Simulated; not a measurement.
# The substitutional impurity Tl_B in BP (F-43m) at charge −1

One charge state (−1) of a substitutional impurity in BP (F-43m), run in a cell of 54 host atoms with 1 B taken out and 1 Tl put in.

Main program and level: unnamed code; plane-wave PAW DFT, r2SCAN; relaxation and single points of a defect supercell at fixed charge in a uniform background.

**1. The structure**

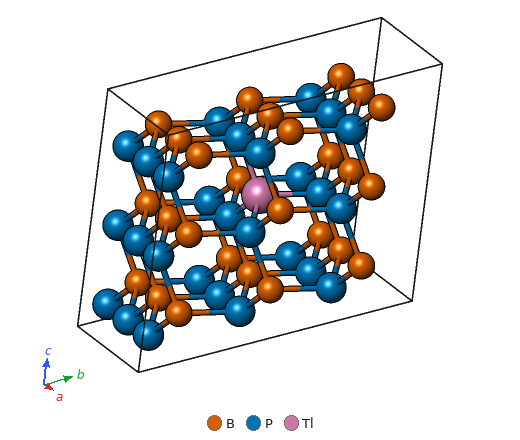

The starting structure, seen slightly off an axis (boron orange, phosphorus blue, thallium pink).

The cell holds 54 atoms: 26 B, 27 P and 1 Tl. Its edges and angles: a = 9.623 Å, b = 9.623 Å, c = 9.623 Å, α = 60.0°, β = 60.0°, γ = 60.0°. It derives from BP (space group F-43m). Nearest the centre at fractional (0.667, 0.333, 0.667): Tl47 at 0.00 Å, P22 at 1.96 Å, P40 at 1.96 Å, P24 at 1.96 Å, P28 at 1.96 Å, B41 at 3.21 Å, B35 at 3.21 Å, B29 at 3.21 Å. The cell carries charge −1.

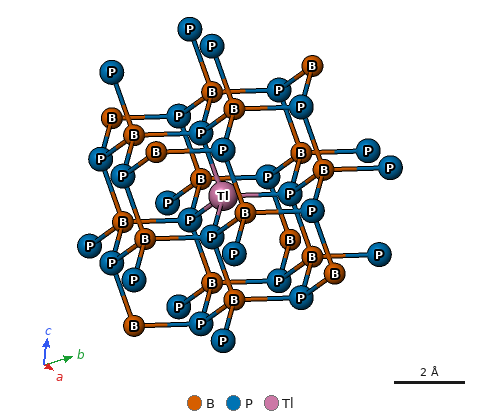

The atoms within 5 Å of the centre.

Known beforehand: the electronic dielectric constant, 9.31, and the static one, 9.42, computed on the host (DFPT, PBEsol, on the r2SCAN cell), and a cell off the functional's own equilibrium shifts the ionic part.

The cell's shortest repeat is 9.6 Å.

The run is spin-polarised, with the moment locked to 1 μB.

**2. Relaxing the atoms, r2SCAN**

Each atom starts 0.05 Å or so off its site in a random direction: a symmetric start keeps its symmetry, and would miss off-centre moves and Jahn–Teller distortions. Forces are taken on a 2×2×2 shifted mesh. The cell holds 1 electron more than the neutral one, with a uniform background that keeps it neutral on the whole. The electron count is odd, so at least one spin is unpaired; this run locks the moment at 1 μB.

qm1_M1.relax/input.yaml reads:

```yaml
crystal:
  lattice:
    - [0.0, 6.80455623, 6.80455623]
    - [6.80455623, 0.0, 6.80455623]
    - [6.80455623, 6.80455623, 0.0]
  atoms:
    - { symbol: B, position: [0.0, 0.0, 0.0] }
    - { symbol: P, position: [0.25, 0.25, 0.25] }
    - { symbol: B, position: [0.0, 0.0, 0.33333333] }
    - { symbol: P, position: [0.25, 0.25, 0.58333333] }
    - { symbol: B, position: [0.0, 0.0, 0.66666667] }
    - { symbol: P, position: [0.25, 0.25, 0.91666667] }
    - { symbol: B, position: [0.0, 0.33333333, 0.0] }
    - { symbol: P, position: [0.25, 0.58333333, 0.25] }
    - { symbol: B, position: [0.0, 0.33333333, 0.33333333] }
    - { symbol: P, position: [0.25, 0.58333333, 0.58333333] }
    - { symbol: B, position: [0.0, 0.33333333, 0.66666667] }
    - { symbol: P, position: [0.25, 0.58333333, 0.91666667] }
    - { symbol: B, position: [0.0, 0.66666667, 0.0] }
    - { symbol: P, position: [0.25, 0.91666667, 0.25] }
    - { symbol: B, position: [0.0, 0.66666667, 0.33333333] }
    - { symbol: P, position: [0.25, 0.91666667, 0.58333333] }
    - { symbol: B, position: [0.0, 0.66666667, 0.66666667] }
    - { symbol: P, position: [0.25, 0.91666667, 0.91666667] }
    - { symbol: B, position: [0.33333333, 0.0, 0.0] }
    - { symbol: P, position: [0.58333333, 0.25, 0.25] }
    - { symbol: B, position: [0.33333333, 0.0, 0.33333333] }
    - { symbol: P, position: [0.58333333, 0.25, 0.58333333] }
    - { symbol: B, position: [0.33333333, 0.0, 0.66666667] }
    - { symbol: P, position: [0.58333333, 0.25, 0.91666667] }
    - { symbol: B, position: [0.33333333, 0.33333333, 0.0] }
    - { symbol: P, position: [0.58333333, 0.58333333, 0.25] }
    - { symbol: B, position: [0.33333333, 0.33333333, 0.33333333] }
    - { symbol: P, position: [0.58333333, 0.58333333, 0.58333333] }
    - { symbol: B, position: [0.33333333, 0.33333333, 0.66666667] }
    - { symbol: P, position: [0.58333333, 0.58333333, 0.91666667] }
    - { symbol: B, position: [0.33333333, 0.66666667, 0.0] }
    - { symbol: P, position: [0.58333333, 0.91666667, 0.25] }
    - { symbol: B, position: [0.33333333, 0.66666667, 0.33333333] }
    - { symbol: P, position: [0.58333333, 0.91666667, 0.58333333] }
    - { symbol: B, position: [0.33333333, 0.66666667, 0.66666667] }
    - { symbol: P, position: [0.58333333, 0.91666667, 0.91666667] }
    - { symbol: B, position: [0.66666667, 0.0, 0.0] }
    - { symbol: P, position: [0.91666667, 0.25, 0.25] }
    - { symbol: B, position: [0.66666667, 0.0, 0.33333333] }
    - { symbol: P, position: [0.91666667, 0.25, 0.58333333] }
    - { symbol: B, position: [0.66666667, 0.0, 0.66666667] }
    - { symbol: P, position: [0.91666667, 0.25, 0.91666667] }
    - { symbol: B, position: [0.66666667, 0.33333333, 0.0] }
    - { symbol: P, position: [0.91666667, 0.58333333, 0.25] }
    - { symbol: B, position: [0.66666667, 0.33333333, 0.33333333] }
    - { symbol: P, position: [0.91666667, 0.58333333, 0.58333333] }
    - { symbol: Tl, position: [0.66666667, 0.33333333, 0.66666667] }
    - { symbol: P, position: [0.91666667, 0.58333333, 0.91666667] }
    - { symbol: B, position: [0.66666667, 0.66666667, 0.0] }
    - { symbol: P, position: [0.91666667, 0.91666667, 0.25] }
    - { symbol: B, position: [0.66666667, 0.66666667, 0.33333333] }
    - { symbol: P, position: [0.91666667, 0.91666667, 0.58333333] }
    - { symbol: B, position: [0.66666667, 0.66666667, 0.66666667] }
    - { symbol: P, position: [0.91666667, 0.91666667, 0.91666667] }
  host:
    repeats: [3, 3, 3]
    atoms:
      - { symbol: B, position: [0.0, 0.0, 0.0] }
      - { symbol: P, position: [0.75, 0.75, 0.75] }
total_charge: -1
basis:
  ecutwfc: 500
  xc_grid: 2
hamiltonian:
  xc: r2scan
  pseudopotentials: { kind: paw, paw: { folder: soft_1 } }
kpoints:
  mp_grid: { grid: [2, 2, 2], shift: [0.5, 0.5, 0.5] }
magnetization:
  spin_polarized: true
  initial_magnetization: 1
  spin_locking: { lock_magnetization: hard }
scf:
  occupations: { method: fixed }
  max_iter: 100
output:
  forces: true
  charged_corrections:
    epsilon: 9.31
    static_epsilon: 9.42
    defect_position: [0.666667, 0.333333, 0.666667]
relax:
  f_tol: 0.02
  max_steps: 80
  random_displacement: { amplitude: 0.05, seed: 8992 }
checkpoint:
  write: "../qm1_M1.relax.run"
  compress: false
  write_wavefunctions: true
  write_every: 100000
```

On the command line:

```
dft run input.yaml --threads 4 --pin off --max-ram 7536MiB --backend cpu --events-out ev --progress --plain --runs-dir out
```

Numbers of over 12 decimals in the logs are rounded to 6 here.

The log of the run:

```text
[... repeated set-up lines and file paths are left out, and long positions are rounded to six places ...]
Warning: This run holds its total moment fixed (magnetization.spin_locking.lock_magnetization: hard) and mixes its density by anderson or broyden (scf.mixing.algorithm, typed or taken by auto). [...]
Engine: dft, aarch64-unknown-linux-gnu
Pseudopotentials: kind: paw
Pseudopotential: B, paw, valence charge 3, recommended cutoff 500 eV (meta_gga), soft_1/B.paw
Pseudopotential: P, paw, valence charge 5, recommended cutoff 500 eV (meta_gga), soft_1/P.paw
Pseudopotential: Tl, paw, valence charge 13, recommended cutoff 500 eV (meta_gga), soft_1/Tl.paw
Functional definition: r2SCAN
  parameter k0 = 0.174
  parameter k1 = 0.065
  parameter a1 = 4.9479
  exchange = r2scan_x(k0 = k0, k1 = k1, a1 = a1)
  correlation = r2scan_c
Crystal: 54 atoms, lattice volume = 630.129 Å³
Basis set: ecut = 500 eV, 16049 PW (Γ), exchange–correlation on 144×144×144 points (8 copies of the dense FFT grid, shifted against one another)
Bands: 168, of which v1, the nominal top of the filled ones, is band 114 counted from 1 (113 counted from 0)
Symmetry: 1 space group operations
k-points: 4 of 8 (time reversal used)
Non-local potential: B, projectors of the file, l = 0: 2, l = 1: 2, l = 2: 1
Non-local potential: P, projectors of the file, l = 0: 2, l = 1: 2, l = 2: 1
Non-local potential: Tl, projectors of the file, l = 0: 2, l = 1: 2, l = 2: 2, l = 3: 1
PAW form: soft (Blöchl's): semilocal exchange-correlation on the pseudo side does not see the compensation charge
PAW frozen core: B, regenerated for the run's functional (the file was generated under x = pbe(κ = 0.804, μ = 0.219515), c = pbe(β = 0.066725))
PAW frozen core: P, regenerated for the run's functional (the file was generated under x = pbe(κ = 0.804, μ = 0.219515), c = pbe(β = 0.066725))
PAW frozen core: Tl, regenerated for the run's functional (the file was generated under x = pbe(κ = 0.804, μ = 0.219515), c = pbe(β = 0.066725))
PAW one-centre angular grid: B, 302 points (default); XC on 223 of its mesh's 2233 points in the sphere
PAW one-centre angular grid: P, 302 points (default); XC on 160 Gauss nodes
PAW one-centre angular grid: Tl, 590 points (default); XC on 160 Gauss nodes
Initial density: superposition of atomic densities (chi_scale 0.1, normalization cell, long waves kept (reshape's long-wave potential 0.14 eV rms))
Starting moments: Σ|m| = 1 μB on 54 of 54 sites
Initial wavefunctions: pseudopotential atomic-orbital guess
Functional: x = r2scan, c = r2scan; τ floored in thin density (d = 2e-4 eV/Å³)
SCF iter   1: F=—  HF=-36035.778284 eV  |F-HF|=—  |Δ(HF+E_count)|=         —  Δρ=4.23e-2 (↑4.18e-2 ↓4.23e-2)  dr2=4.82e1  dr2_τ=1.44e0  dr2_m=1.82e-3  M=1.000 μB ∫|m|=1.000 μB  β_m=1.20  ethr=3.10e-3  ⟨swp⟩=7.1  Hψ=5386  notcnv=0  defer=394
preconditioner: auto → Resta (q_TF=auto, 2.301 Å⁻¹)  ε∞=4.4  [insulator: Δε(μ)=0.013 eV  Ē_g=12.131 eV  n_scr=136 (ndim 8)  ℏωp=22.3 eV  f_vac=0.000  ε∞_Penn≈4.4]
spin=Collinear: Resta preconditioning applied to the charge; magnetization (m = ρ↑ − ρ↓) channel mixes plain (no charge-response kernel on spin).
SCF iter   2: F=—  HF=-36029.678809 eV  |F-HF|=—  |Δ(HF+E_count)|=    6.10e0  Δρ=2.92e-2 (↑2.91e-2 ↓2.92e-2)  dr2=2.18e1  dr2_τ=4.76e-2  dr2_m=6.76e-5  M=1.000 μB ∫|m|=1.006 μB  β_m=1.20  ethr=3.10e-3  ⟨swp⟩=2.4  Hψ=2113  notcnv=0  defer=399  κ⁻¹=1.0e0(r=1)
SCF iter   3: F=—  HF=-36026.465479 eV  |F-HF|=—  |Δ(HF+E_count)|=    3.21e0  Δρ=1.03e-2 (↑1.03e-2 ↓1.03e-2)  dr2=2.41e0  dr2_τ=9.72e-3  dr2_m=4.73e-5  M=1.000 μB ∫|m|=1.019 μB  β_m=1.20  ethr=3.10e-3  ⟨swp⟩=3.0  Hψ=1944  notcnv=0  defer=403  κ⁻¹=6.4e-2(r=2)
SCF iter   4: F=—  HF=-36026.373758 eV  |F-HF|=—  |Δ(HF+E_count)|=   9.17e-2  Δρ=5.10e-3 (↑5.07e-3 ↓5.10e-3)  dr2=6.71e-1  dr2_τ=2.00e-3  dr2_m=7.56e-6  M=1.000 μB ∫|m|=1.017 μB  β_m=1.20  ethr=1.06e-3  ⟨swp⟩=3.0  Hψ=2069  notcnv=0  defer=412  κ⁻¹=6.8e-3(r=3)
SCF iter   5: F=—  HF=-36026.346642 eV  |F-HF|=—  |Δ(HF+E_count)|=   2.71e-2  Δρ=9.33e-4 (↑9.33e-4 ↓9.31e-4)  dr2=1.55e-2  dr2_τ=4.60e-4  dr2_m=1.97e-5  M=1.000 μB ∫|m|=1.018 μB  β_m=1.20  ethr=2.96e-4  ⟨swp⟩=4.0  Hψ=2118  notcnv=0  defer=419  κ⁻¹=1.1e-4(r=4)
SCF iter   6: F=—  HF=-36026.349184 eV  |F-HF|=—  |Δ(HF+E_count)|=   2.54e-3  Δρ=6.86e-4 (↑6.86e-4 ↓6.83e-4)  dr2=6.06e-3  dr2_τ=1.44e-4  dr2_m=3.71e-6  M=1.000 μB ∫|m|=1.018 μB  β_m=1.20  ethr=6.84e-6  ⟨swp⟩=3.6  Hψ=2075  notcnv=0  defer=420  κ⁻¹=7.1e-5(r=5)
SCF iter   7: F=—  HF=-36026.351875 eV  |F-HF|=—  |Δ(HF+E_count)|=   2.69e-3  Δρ=1.87e-4 (↑1.87e-4 ↓1.84e-4)  dr2=5.55e-4  dr2_τ=9.63e-6  dr2_m=3.17e-6  M=1.000 μB ∫|m|=1.017 μB  β_m=1.20  ethr=2.67e-6  ⟨swp⟩=2.5  Hψ=2158  notcnv=0  defer=418  κ⁻¹=9.7e-6(r=6)
SCF iter   8: F=—  HF=-36026.352080 eV  |F-HF|=—  |Δ(HF+E_count)|=   2.05e-4  Δρ=8.54e-5 (↑8.54e-5 ↓8.50e-5)  dr2=1.38e-4  dr2_τ=7.91e-7  dr2_m=4.66e-7  M=1.000 μB ∫|m|=1.017 μB  β_m=1.20  ethr=2.44e-7  ⟨swp⟩=2.9  Hψ=2138  notcnv=0  defer=420  κ⁻¹=4.8e-6(r=7)
SCF iter   9: F=—  HF=-36026.352130 eV  |F-HF|=—  |Δ(HF+E_count)|=   5.07e-5  Δρ=1.77e-5 (↑1.77e-5 ↓1.66e-5)  dr2=4.27e-6  dr2_τ=1.97e-7  dr2_m=2.04e-7  M=1.000 μB ∫|m|=1.016 μB  β_m=1.20  ethr=4.41e-9  ⟨swp⟩=4.5  Hψ=5124  notcnv=0  κ⁻¹=2.4e-7(r=8)
SCF iter  10: F=-36026.352126 eV  HF=-36026.352129 eV  |F-HF|=2.46e-6  |Δ(HF+E_count)|=   1.53e-6  Δρ=1.04e-5 (↑9.99e-6 ↓1.04e-5)  dr2=1.61e-6  dr2_τ=1.04e-7  dr2_m=1.63e-8  M=1.000 μB ∫|m|=1.016 μB  ethr=1.88e-9  ⟨swp⟩=3.2  Hψ=3190  notcnv=0
SCF 1 converged in 10 iterations: F = -36026.352126 eV  dr2 = 1.61e-6
  greatest PAW one-centre occupation: 0.955 electrons in one spin orbital (limit 2), on the Tl atom at site 46 (counted from 0), in its partial waves of l = 2
relax step   1: F+E_penalty+E_count = -36026.35212649 eV  Δ(F+E_penalty+E_count) = +0.000e0 eV  max|allowed force component| = 1.264e1 eV/Å  Δτ_max = 0.0000 Å  (10 SCF iters, dr2 threshold 1.00e-5 eV, accepted)
[... the SCF cycles and remarks between the steps are left out from here to the last step ...]
relax step   2: F+E_penalty+E_count = -36033.77610767 eV  Δ(F+E_penalty+E_count) = -7.424e0 eV  max|allowed force component| = 4.044e0 eV/Å  Δτ_max = 0.1949 Å  (6 SCF iters, dr2 threshold 1.00e-4 eV, accepted)
relax step   3: F+E_penalty+E_count = -36036.53279081 eV  Δ(F+E_penalty+E_count) = -2.757e0 eV  max|allowed force component| = 2.402e-1 eV/Å  Δτ_max = 0.1926 Å  (8 SCF iters, dr2 threshold 1.00e-4 eV, accepted)
relax step   4: F+E_penalty+E_count = -36036.56427009 eV  Δ(F+E_penalty+E_count) = -3.148e-2 eV  max|allowed force component| = 1.158e-1 eV/Å  Δτ_max = 0.0233 Å  (8 SCF iters, dr2 threshold 3.61e-6 eV, accepted)
relax step   5: F+E_penalty+E_count = -36036.56648638 eV  Δ(F+E_penalty+E_count) = -2.216e-3 eV  max|allowed force component| = 2.038e-2 eV/Å  Δτ_max = 0.0050 Å  (6 SCF iters, dr2 threshold 8.39e-7 eV, accepted)
SCF iter   1: F=—  HF=-36036.566722 eV  |F-HF|=—  |Δ(HF+E_count)|=         —  Δρ=4.58e-5 (↑4.48e-5 ↓4.58e-5)  dr2=4.95e-5  dr2_τ=3.75e-5  dr2_m=4.98e-8  M=1.000 μB ∫|m|=1.023 μB  β_m=1.20  ethr=2.65e-7  ⟨swp⟩=5.0  Hψ=2795  notcnv=0  defer=419
SCF iter   2: F=—  HF=-36036.566625 eV  |F-HF|=—  |Δ(HF+E_count)|=   9.68e-5  Δρ=3.39e-5 (↑3.38e-5 ↓3.39e-5)  dr2=2.19e-5  dr2_τ=4.73e-8  dr2_m=2.19e-9  M=1.000 μB ∫|m|=1.023 μB  β_m=1.20  ethr=2.18e-8  ⟨swp⟩=3.0  Hψ=2292  notcnv=0  defer=419  κ⁻¹=1.0e0(r=1)
SCF iter   3: F=—  HF=-36036.566624 eV  |F-HF|=—  |Δ(HF+E_count)|=   1.16e-6  Δρ=2.05e-5 (↑2.04e-5 ↓2.05e-5)  dr2=6.80e-6  dr2_τ=2.25e-8  dr2_m=3.66e-10  M=1.000 μB ∫|m|=1.023 μB  β_m=1.20  ethr=9.63e-9  ⟨swp⟩=2.0  Hψ=1109  notcnv=0  defer=419  κ⁻¹=9.3e-2(r=2)
SCF iter   4: F=—  HF=-36036.566624 eV  |F-HF|=—  |Δ(HF+E_count)|=   1.96e-7  Δρ=5.78e-6 (↑5.78e-6 ↓5.77e-6)  dr2=7.31e-7  dr2_τ=1.54e-9  dr2_m=3.65e-10  M=1.000 μB ∫|m|=1.023 μB  β_m=1.20  ethr=2.99e-9  ⟨swp⟩=2.8  Hψ=1885  notcnv=0  defer=419  κ⁻¹=1.8e-3(r=3)
SCF iter   5: F=—  HF=-36036.566624 eV  |F-HF|=—  |Δ(HF+E_count)|=   5.58e-8  Δρ=2.19e-6 (↑2.12e-6 ↓2.19e-6)  dr2=7.79e-8  dr2_τ=6.52e-10  dr2_m=5.37e-10  M=1.000 μB ∫|m|=1.023 μB  β_m=1.20  ethr=4.41e-11  ⟨swp⟩=3.0  Hψ=4560  notcnv=0  κ⁻¹=6.4e-4(r=4)
SCF iter   6: F=-36036.566624 eV  HF=-36036.566624 eV  |F-HF|=4.44e-10  |Δ(HF+E_count)|=   2.68e-8  Δρ=7.89e-7 (↑7.89e-7 ↓7.80e-7)  dr2=1.54e-8  dr2_τ=5.36e-11  dr2_m=2.35e-11  M=1.000 μB ∫|m|=1.023 μB  ethr=3.43e-11  ⟨swp⟩=4.0  Hψ=3161  notcnv=0
SCF 6 converged in 6 iterations: F = -36036.566624 eV  dr2 = 1.54e-8
relax step   6: F+E_penalty+E_count = -36036.56662444 eV  Δ(F+E_penalty+E_count) = -1.381e-4 eV  max|allowed force component| = 9.908e-3 eV/Å  Δτ_max = 0.0026 Å  (6 SCF iters, accepted)
NSCF: frozen V_eff on 4 k-points
the band table was solved once a step of the walk had ended and its energy, with any forces and stress, was formed, with the checks that follow a solve (8214 applications of the Hamiltonian). They found nothing against the state; [...]
iter 1 solved again at ethr=6.83e-12 eV; its pass at ethr=3.10e-3 eV (dr2=1.55e-8 eV) is discarded
SCF iter   1: F=—  HF=-36036.566624 eV  |F-HF|=—  |Δ(HF+E_count)|=         —  Δρ=7.90e-7 (↑7.90e-7 ↓7.81e-7)  dr2=1.55e-8  dr2_τ=5.37e-11  dr2_m=2.38e-11  M=1.000 μB ∫|m|=1.023 μB  β_m=1.20  ethr=6.83e-12  ⟨swp⟩=1.0  Hψ=3760  notcnv=0
SCF iter   2: F=-36036.566624 eV  HF=-36036.566624 eV  |F-HF|=1.22e-9  |Δ(HF+E_count)|=   1.34e-9  Δρ=5.91e-7 (↑5.91e-7 ↓5.90e-7)  dr2=8.48e-9  dr2_τ=3.00e-11  dr2_m=1.52e-12  M=1.000 μB ∫|m|=1.023 μB  ethr=6.82e-12  ⟨swp⟩=2.2  Hψ=2286  notcnv=0
SCF 7 converged in 2 iterations: F = -36036.566624 eV  dr2 = 8.48e-9
NSCF: frozen V_eff on 4 k-points
the band table was solved once a step of the walk had ended and its energy, with any forces and stress, was formed, with the checks that follow a solve (4966 applications of the Hamiltonian). They found nothing against the state; [...]
SCF converged after 2 iterations
Stability not checked: this state was not tested for a lower state beside it, because the mixer in use, unlike msr1, does not test its closes by its own steps (another_mixer; see scf.mixing.algorithm and scf.lower_state_search)
Magnetization: 1.0000 μB (114.0000 up, 113.0000 down)
Absolute magnetization: 1.0228 μB (∫|ρ↑−ρ↓|, with the PAW one-centre terms)
Spin contamination: 0.0007 ħ² per cell (⟨S²⟩ above its minimum at these occupations)
Per-site moments (μB) at R_I (Å): [(0.00630822, 0.808349), (0.00431732, 0.787301), (0.00670657, 0.809157), [... 51 left out ...]
Free energy (F): -36036.566624 eV
Harris-Foulkes:  -36036.566624 eV  (|F-HF|=1.22e-9)
Internal energy: -36036.566624 eV  (E = F + TS)
E sigma→0 (E₀):  -36036.566624 eV
Fermi energy:    11.302086 (↑ 11.302086, ↓ 10.001086) eV
--- Per-component energies (eV) ---
  E_band       = 592.272311
  E_kinetic    = 3533.420425
  E_local      = -2645.208852  (includes V_loc(G=0)·N_el)
  E_nonlocal   = 1363.364927
  E_hartree    = 896.031534
  E_xc         = -2905.761166
  E_vxc        = -3069.247690  (∫ρ·V_xc dr)
  E_paw        = -27568.925511  (= ΣΔE_a)
  E_vpaw       = -524.922982  (= ΣTr[D̂ρ^β])
  E_aug_tail   = -0.000009  (compensation charges beyond the density's cutoff)
  E_vtau       = 142.804106  (kinetic-family band-sum trace: ∫τ·v_τ [+ j·A + Jᵃ·Aᵃ] dr)
  E_ewald      = -8707.595287
  E_core_change = -1.892685  (= ΣΔE_core)
  E_smearing   = -0.000000  (= −TS)
  E_closure    = -0.000000  (closes the sum)
  E_deformation_potential = -16.757567  (in the stress; not in F)
  Σ components = -36036.566624   (vs F -36036.566624, Δ=0.00e0)
--- Forces (eV/Å), atoms counted from 1 ---
  atom   1  B      0.00030260    -0.00014823    -0.00055069
  atom   2  P     -0.00099159    -0.00326744     0.00129849
  [... 19 atoms left out ...]
  atom  22  P      0.00113877     0.00103820     0.00131460
  [... 1 atom left out ...]
  atom  24  P      0.00391583     0.00326615    -0.00070225
  atom  25  B     -0.00017171     0.00087856     0.00091948
  [... 2 atoms left out ...]
  atom  28  P      0.00398569    -0.00005846     0.00221168
  atom  29  B      0.00277121    -0.00036714    -0.00026852
  [... 5 atoms left out ...]
  atom  35  B     -0.00041950     0.00084514     0.00166889
  [... 4 atoms left out ...]
  atom  40  P     -0.00080288     0.00452798     0.00375432
  atom  41  B     -0.00023772     0.00221734    -0.00032720
  [... 3 atoms left out ...]
  atom  45  B     -0.00009210    -0.00025932     0.00180249
  [... 1 atom left out ...]
  atom  47  Tl    -0.00671920    -0.00988335    -0.00924250
  [... 7 atoms left out ...]
  max |Σ_I F_I| component: 1.33e-3 eV/Å
--- Charged-cell corrections in eV (Makov–Payne, q = -1.000 e, ε = 9.420) ---
  F (periodic)     = -36036.566624  (uncorrected; the corrections below are reported, never added to it)
  E_corr1          = +0.257494  (monopole, q²α_M/2εL)
  F Makov-Payne    = -36036.309130  (F + E_corr1; no measured alignment; for a localised charge, not one spread in a band: unchecked)
  no potential alignment in this run, which stands beside a crystal: run the host's input off dft write-host-input, and read the two finished runs by dft place-levels (neither reads a slab, a wire or a sheet, whose cell leaves a vacuum)
--- Band table (eV; the first three rows and the last of 8) ---
  k-point 0 ↑: bands = ["-6.6401", "-5.6289", "-5.0665", "-5.0662", [... 160 left out ...] "16.1939", "16.2133", "16.2133", "17.0767"]
  k-point 1 ↑: bands = ["-6.3011", "-5.9510", "-5.6060", "-5.3309", [... 160 left out ...] "16.1512", "16.1931", "16.2335", "16.2434"]
  [... further k-points left out ...]
--- Relaxed structure (6 steps of the walk, 6 accepted, 0 SCFs on fresh bases) ---
  F+E_penalty+E_count = -36036.56662444 eV   max|allowed force component| = 9.908e-3 eV/Å
  atoms:
    - { symbol: B, position: [0.000330, -0.000417, 0.000272] }
    - { symbol: P, position: [0.248563, 0.251289, 0.248516] }
    [... 19 atoms left out ...]
    - { symbol: P, position: [0.568210, 0.234840, 0.568157] }
    [... 1 atom left out ...]
    - { symbol: P, position: [0.568356, 0.234980, 0.961552] }
    - { symbol: B, position: [0.327855, 0.333253, 0.005603] }
    [... 2 atoms left out ...]
    - { symbol: P, position: [0.568352, 0.628252, 0.568287] }
    - { symbol: B, position: [0.328029, 0.333071, 0.666389] }
    [... 5 atoms left out ...]
    - { symbol: B, position: [0.327850, 0.672281, 0.666577] }
    [... 4 atoms left out ...]
    - { symbol: P, position: [0.961618, 0.234980, 0.568292] }
    - { symbol: B, position: [0.666446, -0.005342, 0.666392] }
    [... 3 atoms left out ...]
    - { symbol: B, position: [0.666452, 0.333074, 0.327972] }
    [... 1 atom left out ...]
    - { symbol: Tl, position: [0.666586, 0.333199, 0.666504] }
    [... 7 atoms left out ...]
```

The job ended after 11 min (4 threads of Arm Neoverse N1, shared host; peak memory 3.7 GiB; 44 min of CPU time).

[end of part 1 of 2]

[Logs are printed without paths, hosts, clocks, repeated set-up lines and the standing remarks that a program may print on its own settings, such as how far it seeks lower states.]

[Hosts, paths, dates, database ids (printed as entryN), source tags and the programs' standing remarks are cut or masked in the printed files.]

[A defect's name tells the site on which it was built; relaxed atoms can leave that site.]

[For some hosts the program warned that the k-mesh of the response run may be too coarse for force constants and the static dielectric constant; such warnings are not shown here.]
